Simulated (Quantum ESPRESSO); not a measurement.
# How the atoms sit in NiPt

NiPt in the tetragonal space group P4/mmm, with a = 2.667 Å and c = 3.509 Å. Cell and atoms were relaxed with LDA in Quantum ESPRESSO.

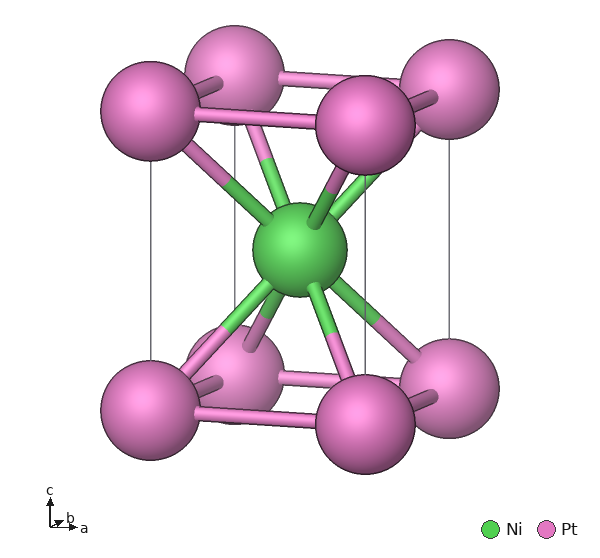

An atom on a face belongs half to this cell, one on an edge a quarter and one at a corner an eighth, since the neighbouring cells share it. That gives:

| element | place | drawn | share of each | atoms |
| --- | --- | --- | --- | --- |
| Ni | inside | 1 | 1 | 1 |
| Pt | at a corner | 8 | 1/8 | 1 |

So the cell holds 1 Ni and 1 Pt, which is one formula unit of NiPt.

Its volume is 24.96 Å³ and the atoms in it weigh 253.78 u, so the density is 253.78 × 1.6605 / 24.96 = 16.89 g/cm³.

The run says nothing on whether this crystal structure is the stable one.

Cost of the run (Quantum ESPRESSO's pw.x, cell relaxation, LDA, spin-polarised, NiPt, 2 atoms, k-mesh 10×10×8, cutoff 1333.4 eV): 13 min of wall time on 8 MPI ranks of Intel Xeon at 2.50GHz (Skylake/Cascade Lake), shared host.

[This study's Quantum ESPRESSO runs used version 7.5.]
